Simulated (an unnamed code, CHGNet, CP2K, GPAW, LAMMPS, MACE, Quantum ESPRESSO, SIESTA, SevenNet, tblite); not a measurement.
# GPAW on glassy 54P2O5-23K2O-23MgO (mol %) (64 atoms): settings against a plane-wave reference

Wanted: GPAW inputs and outputs for glassy 54P2O5-23K2O-23MgO (mol %) (64 atoms), checked against a plane-wave reference.

Program: GPAW 26.7.0. Level of theory: the method is named at each step. Results are calculated unless marked as measured.

### 1. Starting point

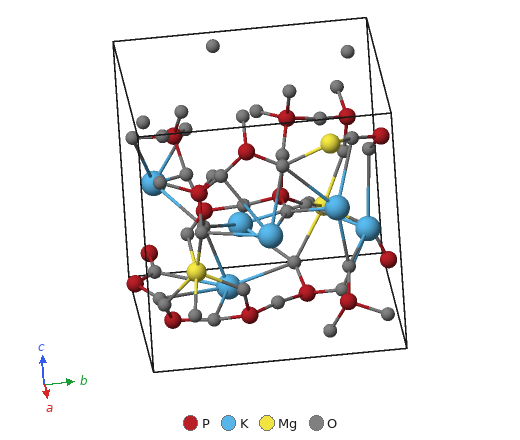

The starting structure, seen slightly off an axis (phosphorus red, potassium blue, magnesium yellow, oxygen grey). Bonds to atoms that aren't drawn are left out. Some periodic images of atoms are drawn too.

The cell holds 64 atoms: 14 P, 6 K, 3 Mg and 41 O. Cell: a = 9.764 Å, b = 9.764 Å, c = 9.764 Å, α = 90.0°, β = 90.0°, γ = 90.0°. 64 atoms (14 P, 6 K, 3 Mg, 41 O) placed at random at 2.49 g/cm³, melted at 4000 K for 10 ps at fixed volume with the Morse and Coulomb pair potential with partial charges (Pedone, Malavasi, Menziani, Cormack and Segre, J. Phys. Chem. B 110, 11780 (2006)). Quenched from 4000 K to 300 K at 6 K/ps and fixed volume, held 10 ps at zero pressure, then minimised at fixed cell.

The yardstick, on the same geometry:

```
method                                           : Kohn-Sham DFT, PBE, SSSP efficiency 1.3.0 pseudopotentials, plane waves (Quantum ESPRESSO 7.5); sssp-pbe-1.3.0-efficiency, cutoffs 60/480 Ry, Γ point
r.m.s. force component                           : 1.276 eV/Å
longest force                                    : 6.313 eV/Å
pressure                                         : 4.191 GPa
gap (highest filled to lowest empty level) : 3.541 eV
time                                             : 6.2 min on 2 MPI ranks of AMD EPYC 7R13 (Zen 3), shared host
CPU time                                         : 12 min
```

### 2. PBE, LCAO dzp, h 0.18 Å

Method: Kohn-Sham DFT, PBE, PAW, atomic orbitals (dzp).

run.py

```python
import numpy as np
from ase.io import read
from gpaw import GPAW, FermiDirac

atoms = read("structure.xyz")
atoms.calc = GPAW(
    mode="lcao",
    basis="dzp",
    h=0.18,
    xc="PBE",
    kpts={"size": (1, 1, 1), "gamma": True},
    occupations=FermiDirac(0.05),
    maxiter=200,
    symmetry={"point_group": False},
    txt="gpaw.txt",
)
energy = atoms.get_potential_energy(force_consistent=True)
forces = atoms.get_forces()
print(f"energy {energy:.6f} eV")
print("forces (eV/A)")
for i, (a, f) in enumerate(zip(atoms, forces)):
    print(f"{i:4d} {a.symbol:2s} {f[0]:10.5f} {f[1]:10.5f} {f[2]:10.5f}")
print(f"Fermi level {atoms.calc.get_fermi_level():.4f} eV")
for k in range(len(atoms.calc.get_ibz_k_points())):
    for s in range(atoms.calc.get_number_of_spins()):
        e = atoms.calc.get_eigenvalues(kpt=k, spin=s)
        n = np.searchsorted(e, atoms.calc.get_fermi_level())
        print(f"k {k} spin {s} levels about the Fermi level:", np.round(e[max(n - 6, 0):n], 4).tolist(), "|", np.round(e[n:n + 6], 4).tolist())
```

structure.xyz

```xyz
64
Lattice="9.76442 0.00000 0.00000 0.00000 9.76442 0.00000 0.00000 0.00000 9.76442" Properties=species:S:1:pos:R:3 pbc="T T T"
P 5.72429 1.16294 0.40962
P 6.67369 4.05223 0.70187
P 9.02047 4.17986 8.42347
P 9.27991 7.68235 1.95933
P 7.66829 2.35625 6.33789
P 2.93714 0.01455 0.90829
P 5.23060 5.64383 4.89715
P 6.63531 9.54013 7.56469
P 2.76978 1.87418 6.77377
P 2.00005 8.62872 6.58180
P 4.30865 2.75269 4.20485
P 4.68458 6.45467 0.56858
P 3.65189 6.19513 7.43287
P 0.06298 0.83994 0.91854
K 9.32766 4.86288 4.99118
K 5.78132 8.86629 3.44860
K 0.90838 4.33775 2.10931
K 2.80532 3.59760 0.36128
K 8.49690 7.54653 5.54844
K 0.98669 1.12164 4.16814
Mg 7.55463 2.06410 3.06124
Mg 2.65211 7.45474 3.27079
Mg 9.13198 7.40592 8.47884
O 9.07368 1.00212 9.41710
O 4.42416 6.65123 4.10535
O 4.32525 6.31621 8.81151
O 4.71573 4.24088 4.44808
O 6.07806 0.50795 8.82928
O 4.71250 5.85797 6.36064
O 8.54162 3.17617 7.32888
O 5.90425 2.73482 0.33931
O 6.32813 3.02228 6.43329
O 8.25084 2.31280 4.95495
O 9.41603 1.76013 2.03080
O 7.72922 4.22174 9.36545
O 5.51387 1.95689 3.80627
O 3.47740 6.12522 1.39075
O 4.25963 0.81621 0.73956
O 5.68621 5.23256 0.71729
O 7.45181 0.89657 6.84037
O 2.97903 7.51323 7.01417
O 3.48375 2.18606 8.04100
O 2.63102 5.12212 7.42194
O 0.70392 8.40551 7.31492
O 8.94899 6.92932 0.69113
O 6.70913 5.74509 4.84335
O 1.42385 2.44648 6.45760
O 1.80232 8.43128 5.09009
O 8.19088 7.86993 2.96233
O 2.92913 9.20394 2.29815
O 0.35923 3.78557 9.33762
O 3.62387 2.20442 5.49532
O 2.52020 0.31217 6.75971
O 5.34592 7.75217 0.85204
O 5.54014 9.12368 6.63541
O 7.47925 8.36557 7.94121
[... 4 atom lines left out ...]
O 1.63417 0.88827 0.77969
O 0.71202 7.03458 2.63376
O 9.13696 5.51895 7.74641
O 7.27508 3.83459 2.04252
```

Started as:

```console
OMP_NUM_THREADS=1 python run.py > output.txt
```

What it wrote:

```text
energy -385.024285 eV
forces (eV/A)
   0 P     2.41517   -0.93322    1.22687
   1 P     1.17355   -0.20319    0.63704
   2 P     1.81238   -0.41933    1.12603
   3 P    -1.05500    0.08235   -0.33471
   4 P    -6.02785    1.90032    0.58357
   5 P    -2.20468   -5.94666   -1.79494
   6 P     0.17465    0.76739   -1.11958
   7 P    -2.16434   -1.87726   -2.32256
   8 P    -1.21139    2.53830    2.42455
   9 P    -1.43735    0.64393   -0.74074
  10 P    -0.30133   -0.98081   -1.24103
  11 P    -0.89709    4.02291    1.88132
  12 P    -2.62062   -2.81454   -0.36494
  13 P    -2.12054   -1.45152   -2.43579
  14 K     0.10964   -0.61299    0.35744
  15 K    -0.16097   -0.03282   -0.10932
  16 K    -0.87097    0.49946    0.24236
  17 K     1.18840   -0.42585   -1.36489
  18 K    -0.31835    0.97032   -0.29694
  19 K     0.55562   -0.34308    0.13217
  20 Mg   -1.14033    0.07611   -0.75018
  21 Mg    0.01087    0.28429   -0.50625
  22 Mg    0.33717    0.41166    1.59368
  23 O    -0.15609    0.12092   -1.33014
[...]
56 O     0.22336   -0.33460   -1.12611
  57 O    -2.13902    0.43823   -1.38570
  58 O     0.58737   -0.80633    1.60450
  59 O     1.04374    0.38153    0.40668
  60 O     1.35473    3.92467   -0.18061
  61 O     3.56455   -1.73193    2.01655
  62 O    -0.24286    2.41954   -1.61834
  63 O     1.16587   -0.07195    2.24637
Fermi level 3.7820 eV
k 0 spin 0 levels about the Fermi level: [2.1922, 2.2639, 2.3383, 2.3961, 2.4348, 2.5535] | [5.761, 6.6557, 7.2354, 7.5906, 7.6805, 7.9356]
```

gpaw.txt:

```text
Input parameters:
  mode=LCAO(),
  basis={'default': 'dzp'},
  h=0.18,
  kpts=MonkhorstPack(size=(1, 1, 1), gamma=True),
  maxiter=200,
  occupations=Occupations(name='fermi-dirac', width=0.05, fixmagmom=False),
  symmetry=Symmetry(point_group=False),
  xc=XC(name='PBE')
Unit cell  # Å
| periodic |        x |        y |        z |  lengths |    angles |
|----------|----------|----------|----------|----------|-----------|
|      yes | 9.764420 | 0.000000 | 0.000000 | 9.764420 | 90.000000 |
|      yes | 0.000000 | 9.764420 | 0.000000 | 9.764420 | 90.000000 |
|      yes | 0.000000 | 0.000000 | 9.764420 | 9.764420 | 90.000000 |
Number of symmetries: 1
Symmetry operations  # r_c * U_cc + t_c -> r_c
|   | kind |            matrix            |
|---|------|------------------------------|
| 0 |  E   |  1, 0, 0,  0, 1, 0,  0, 0, 1 |
BZ-sampling:
  Number of BZ points: 1
  Number of IBZ points: 1
  Monkhorst-Pack size: [1, 1, 1]
  Monkhorst-Pack shift: [0, 0, 0]
[... lines left out ...]
eigensolver:
density mixing:
  MSR1-Mixer
occupation numbers:
  Fermi-Dirac:
    width: 0.0500  # eV
FastPoissonSolver using
    Stencil: 6*3+1=19 point O(h^6) finite-difference Laplacian
xc functional:
  name: PBE with 2 nearest neighbor stencil
interpolation: tri-quintic # 5. degree polynomial
convergence criteria:
- Maximum [total energy] change in last 3 cyles: 0.0005 eV / valence electron
- Maximum integral of absolute [dens]ity change: 0.0001 electrons / valence electron
- Maximum integral of absolute [eigenst]ate change: 4e-08 eV^2 / valence electron
maximum number of iterations: 200
SCF iterations
|iter     |      energy | eigst |  dens |
|---------|-------------|-------|-------|
|iter:   1| -431.423293 |      c|       |
|iter:   2| -419.877291 |      c| -0.87 |
|iter:   3| -385.057093 |      c| -0.92 |
|iter:   4| -385.012385 |      c| -1.53 |
|iter:   5| -385.055265c|      c| -1.85 |
|iter:   6| -385.025060c|      c| -2.29 |
|iter:   7| -385.024542c|      c| -2.98 |
|iter:   8| -385.024288c|      c| -3.41 |
|iter:   9| -385.024285c|      c| -3.99 |
|iter:  10| -385.024285c|      c| -4.40c|
Converged in 10 steps
Energy contributions relative to reference atoms: (reference = -328558.189545)
Energy contributions:
  Kinetic:         445.127660
  Coulomb:        -336.739889
  Zero:              3.055840
  External:          0.000000
  Xc:             -496.467895
  Entropy:          -0.000000
  Spinorbit:         0.000000
  ----------------------------
  Free energy:    -385.024285
  Extrapolated:   -385.024285
dipole moment: (37.509605, -23.095788, -33.859587)  # |e|*Ang
Fermi level: 3.782
Eigenvalues  # (at kpt = [0.000, 0.000, 0.000])
| band index |      eig [eV] | occ [0-2] |
|------------|---------------|-----------|
|          0 |       -72.781 |     2.000 |
|        ... |               |           |
|        192 |         2.103 |     2.000 |
|        193 |         2.184 |     2.000 |
[...]
|        207 |         8.121 |     0.000 |
|        ... |               |           |
|        243 |        11.716 |     0.000 |
Gap: 3.207 eV
Transition (v -> c):
  (s=0, k=0, n=199, [0.00, 0.00, 0.00]) -> (s=0, k=0, n=200, [0.00, 0.00, 0.00])
No difference between direct/indirect transitions
```

Banners, paths, timers and routine set-up lines are dropped from the logs unmarked, and long logs keep their key lines alone; longer cuts are marked.

Compared with the plane-wave run:

- r.m.s. force component: 1.583 eV/Å
- r.m.s. difference of force components: 502.3 meV/Å
- longest difference of force vectors: 1505 meV/Å
- force difference over r.m.s. force: 39.37 %
- slope of forces against the reference's: 1.192
- correlation of force components: 0.9608
- gap (highest filled to lowest empty level): 3.208 eV
- gap difference: -0.3333 eV

This run lies far from the reference in forces at the same functional. Basis and potentials both differ; the latter hold 400 valence electrons against the reference's 376.

Length of the force difference by element (eV/Å):

```
element  atoms  mean  most
      K      6  0.21  0.33
     Mg      3  0.20  0.35
      O     41  0.96   1.5
      P     14  0.32  0.54
```

Levels nearest the highest filled one (eV from it): -0.36, -0.29, -0.22, -0.16, -0.12, 0.00, 3.21, 4.10, 4.68, 5.04, 5.13, 5.38.

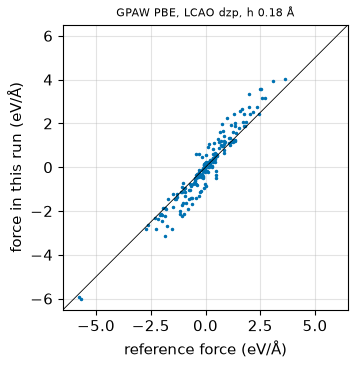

Force components against those of the reference; the line marks equality.

The surroundings of P6, which bears the longest force, nearest first, numbered as they follow in the input and with coordinates relative to it.

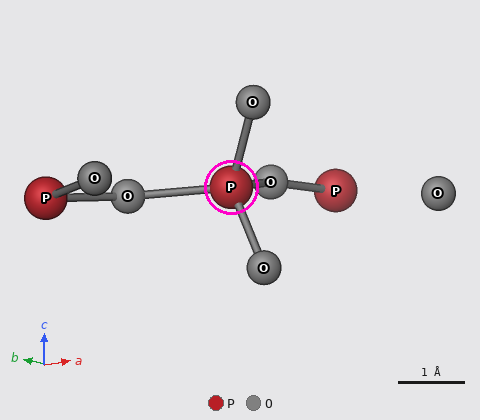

The atoms of the table, within 3.1 Å (arrows a, b, c point along x, y, z); some may hide others; the central atom is ringed.

```
atom      x      y      z  distance (Å)     Fx     Fy  Fz (eV/Å)
  P6   0.00   0.00   0.00          0.00  -2.20  -5.95      -1.79
 O57  -0.13  -1.02  -1.08          1.49   0.22  -0.33      -1.13
 O50  -0.01  -0.58   1.39          1.50   0.46  -0.20       3.33
 O38   1.32   0.80  -0.17          1.56   1.02   3.15       0.16
 O61  -1.30   0.87  -0.13          1.57   1.35   3.92      -0.18
 P14  -2.87   0.83   0.01          2.99  -2.12  -1.45      -2.44
  P1   2.79   1.15  -0.50          3.06   2.42  -0.93       1.23
 O60  -3.03  -0.65   0.54          3.14   1.04   0.38       0.41
 O54   2.41  -2.03  -0.06          3.15   1.20   0.62       0.12
```

Atoms are counted from 1 here, from 0 in the log.

Forces lie 39 % from the reference's.

The difference per atom is largest on O (0.96 eV/Å on average, against 0.32 on P).

### 3. PBE, LCAO dzp, h 0.18 Å, other mixer settings

Method: Kohn-Sham DFT, PBE, PAW, atomic orbitals (dzp).

run.py: that of step 2 with these lines changed.

```diff
@@ -2,3 +2,3 @@
 from ase.io import read
-from gpaw import GPAW, FermiDirac
+from gpaw import GPAW, FermiDirac, Mixer
 
@@ -12,2 +12,3 @@
     occupations=FermiDirac(0.05),
+    mixer=Mixer(0.1, 5, 50),
     maxiter=200,
```

structure.xyz is that of step 2.

What it wrote:

```text
energy -385.024288 eV
forces (eV/A)
   0 P     2.41719   -0.92893    1.23102
   1 P     1.17157   -0.20330    0.63415
   2 P     1.81338   -0.41691    1.13135
   3 P    -1.05568    0.08416   -0.33268
   4 P    -6.03478    1.90313    0.58345
   5 P    -2.20655   -5.95053   -1.79660
   6 P     0.17352    0.76693   -1.11897
   7 P    -2.16297   -1.88175   -2.32870
   8 P    -1.21156    2.53869    2.42567
   9 P    -1.43532    0.63864   -0.74425
  10 P    -0.30506   -0.97771   -1.24380
  11 P    -0.89273    4.02499    1.88264
  12 P    -2.62800   -2.81721   -0.36799
  13 P    -2.12419   -1.45316   -2.43818
  14 K     0.10805   -0.61391    0.35914
  15 K    -0.16090   -0.03283   -0.11035
  16 K    -0.87057    0.49941    0.24119
  17 K     1.18975   -0.42593   -1.36426
  18 K    -0.31791    0.97022   -0.29764
  19 K     0.55513   -0.34082    0.13174
  20 Mg   -1.14032    0.07696   -0.75073
  21 Mg    0.00892    0.28404   -0.50477
  22 Mg    0.33686    0.41217    1.59395
  23 O    -0.15293    0.11650   -1.32921
[...]
56 O     0.22205   -0.33548   -1.12837
  57 O    -2.14243    0.44344   -1.38465
  58 O     0.58857   -0.80534    1.61241
  59 O     1.04423    0.37931    0.40697
  60 O     1.35276    3.92507   -0.17600
  61 O     3.56902   -1.73536    2.01891
  62 O    -0.24651    2.42399   -1.62024
  63 O     1.17093   -0.07250    2.25283
Fermi level 3.8316 eV
k 0 spin 0 levels about the Fermi level: [2.1922, 2.2642, 2.3385, 2.3963, 2.4348, 2.5537] | [5.7609, 6.6558, 7.2353, 7.5904, 7.6804, 7.9354]
```

gpaw.txt:

```text
Input parameters:
  mode=LCAO(),
  basis={'default': 'dzp'},
  h=0.18,
  kpts=MonkhorstPack(size=(1, 1, 1), gamma=True),
  maxiter=200,
  mixer=Pulay(name='pulay', nmaxold=5, beta=0.1, weight=50, sigma=0.015, g_ss=None),
  occupations=Occupations(name='fermi-dirac', width=0.05, fixmagmom=False),
  symmetry=Symmetry(point_group=False),
  xc=XC(name='PBE')
Unit cell  # Å
[... lines left out ...]
  Fermi-Dirac:
[... lines left out ...]
convergence criteria:
- Maximum [total energy] change in last 3 cyles: 0.0005 eV / valence electron
[... lines left out ...]
Converged in 13 steps
[... lines left out ...]
  Free energy:    -385.024288
  Extrapolated:   -385.024288
dipole moment: (37.509074, -23.095037, -33.859408)  # |e|*Ang
Fermi level: 3.832
Eigenvalues  # (at kpt = [0.000, 0.000, 0.000])
| band index |      eig [eV] | occ [0-2] |
|------------|---------------|-----------|
|          0 |       -72.780 |     2.000 |
|        ... |               |           |
|        192 |         2.103 |     2.000 |
|        193 |         2.184 |     2.000 |
[...]
|        207 |         8.121 |     0.000 |
|        ... |               |           |
|        243 |        11.716 |     0.000 |
Gap: 3.207 eV
Transition (v -> c):
  (s=0, k=0, n=199, [0.00, 0.00, 0.00]) -> (s=0, k=0, n=200, [0.00, 0.00, 0.00])
No difference between direct/indirect transitions
```

Against the reference:

- r.m.s. force component: 1.584 eV/Å
- r.m.s. difference of force components: 503.3 meV/Å
- longest difference of force vectors: 1511 meV/Å
- force difference over r.m.s. force: 39.45 %
- slope of forces against the reference's: 1.193
- correlation of force components: 0.9608
- gap (highest filled to lowest empty level): 3.207 eV
- gap difference: -0.3336 eV
- energy less the same-level run's: 0 meV/atom
- r.m.s. force difference from the same-level run: 3.023 meV/Å

This run lies far from the reference in forces at the same functional. Basis and potentials both differ; the latter hold 400 valence electrons against the reference's 376.

Against the first run (39 %), the force difference from the reference is 39 %: another solver or mixer reaches the same state.

The difference per atom is largest on O (0.97 eV/Å on average, against 0.33 on P).

### 4. PBE, LCAO dzp, h 0.25 Å

Method: Kohn-Sham DFT, PBE, PAW, atomic orbitals (dzp).

run.py: that of step 3 with these lines changed.

```diff
@@ -2,3 +2,3 @@
 from ase.io import read
-from gpaw import GPAW, FermiDirac, Mixer
+from gpaw import GPAW, FermiDirac
 
@@ -8,3 +8,3 @@
     basis="dzp",
-    h=0.18,
+    h=0.25,
     xc="PBE",
@@ -12,3 +12,2 @@
     occupations=FermiDirac(0.05),
-    mixer=Mixer(0.1, 5, 50),
     maxiter=200,
```

structure.xyz is that of step 3.

What it wrote:

```text
energy -363.499155 eV
forces (eV/A)
   0 P     2.39339   -0.94025    1.22209
   1 P     1.19154   -0.19796    0.62491
   2 P     1.80996   -0.41847    1.15644
   3 P    -1.03442    0.09926   -0.32557
   4 P    -6.03657    1.86767    0.55340
   5 P    -2.20290   -5.96377   -1.76498
[...]
61 O     3.63416   -1.49224    2.36594
  62 O    -0.48630    2.71871   -1.16664
  63 O     1.66361    0.36429    2.11374
Fermi level 3.8100 eV
k 0 spin 0 levels about the Fermi level: [2.206, 2.2796, 2.3459, 2.4092, 2.4493, 2.5674] | [5.7632, 6.6685, 7.2413, 7.5977, 7.6928, 7.9427]
```

gpaw.txt:

```text
Input parameters:
  mode=LCAO(),
  basis={'default': 'dzp'},
  h=0.25,
  kpts=MonkhorstPack(size=(1, 1, 1), gamma=True),
  maxiter=200,
  occupations=Occupations(name='fermi-dirac', width=0.05, fixmagmom=False),
[... lines left out ...]
  Fermi-Dirac:
[... lines left out ...]
convergence criteria:
- Maximum [total energy] change in last 3 cyles: 0.0005 eV / valence electron
[... lines left out ...]
Converged in 10 steps
[... lines left out ...]
  Free energy:    -363.499155
[... lines left out ...]
Fermi level: 3.810
[... lines left out ...]
|        ... |               |           |
|        243 |        11.730 |     0.000 |
Gap: 3.196 eV
Transition (v -> c):
  (s=0, k=0, n=199, [0.00, 0.00, 0.00]) -> (s=0, k=0, n=200, [0.00, 0.00, 0.00])
No difference between direct/indirect transitions
```

Against the reference:

- r.m.s. force component: 1.603 eV/Å
- r.m.s. difference of force components: 554 meV/Å
- longest difference of force vectors: 2084 meV/Å
- force difference over r.m.s. force: 43.42 %
- slope of forces against the reference's: 1.195
- correlation of force components: 0.9511
- gap (highest filled to lowest empty level): 3.196 eV
- gap difference: -0.345 eV
- energy less the same-level run's: 336.3 meV/atom
- r.m.s. force difference from the same-level run: 230.8 meV/Å

This is a coarse setting, run to see what it loses.

Against the first run (39 %), the force difference from the reference is 43 %: the grid matters here.

The difference per atom is largest on O (1.1 eV/Å on average, against 0.33 on P). The forces add up to 3.5 eV/Å instead of zero, usually a sign of too coarse a grid.

(Part 1 of 2 ends here.)

[Also dropped from logs without a mark: logging warnings of Python, and SIESTA's first energy breakdown and zero terms.]

[Logs are printed without paths, hosts, clocks, repeated set-up lines and the standing remarks that a program may print on its own settings, such as how far it seeks lower states.]

[Hosts, paths, dates, database ids (printed as entryN), source tags and the programs' standing remarks are cut or masked in the printed files.]
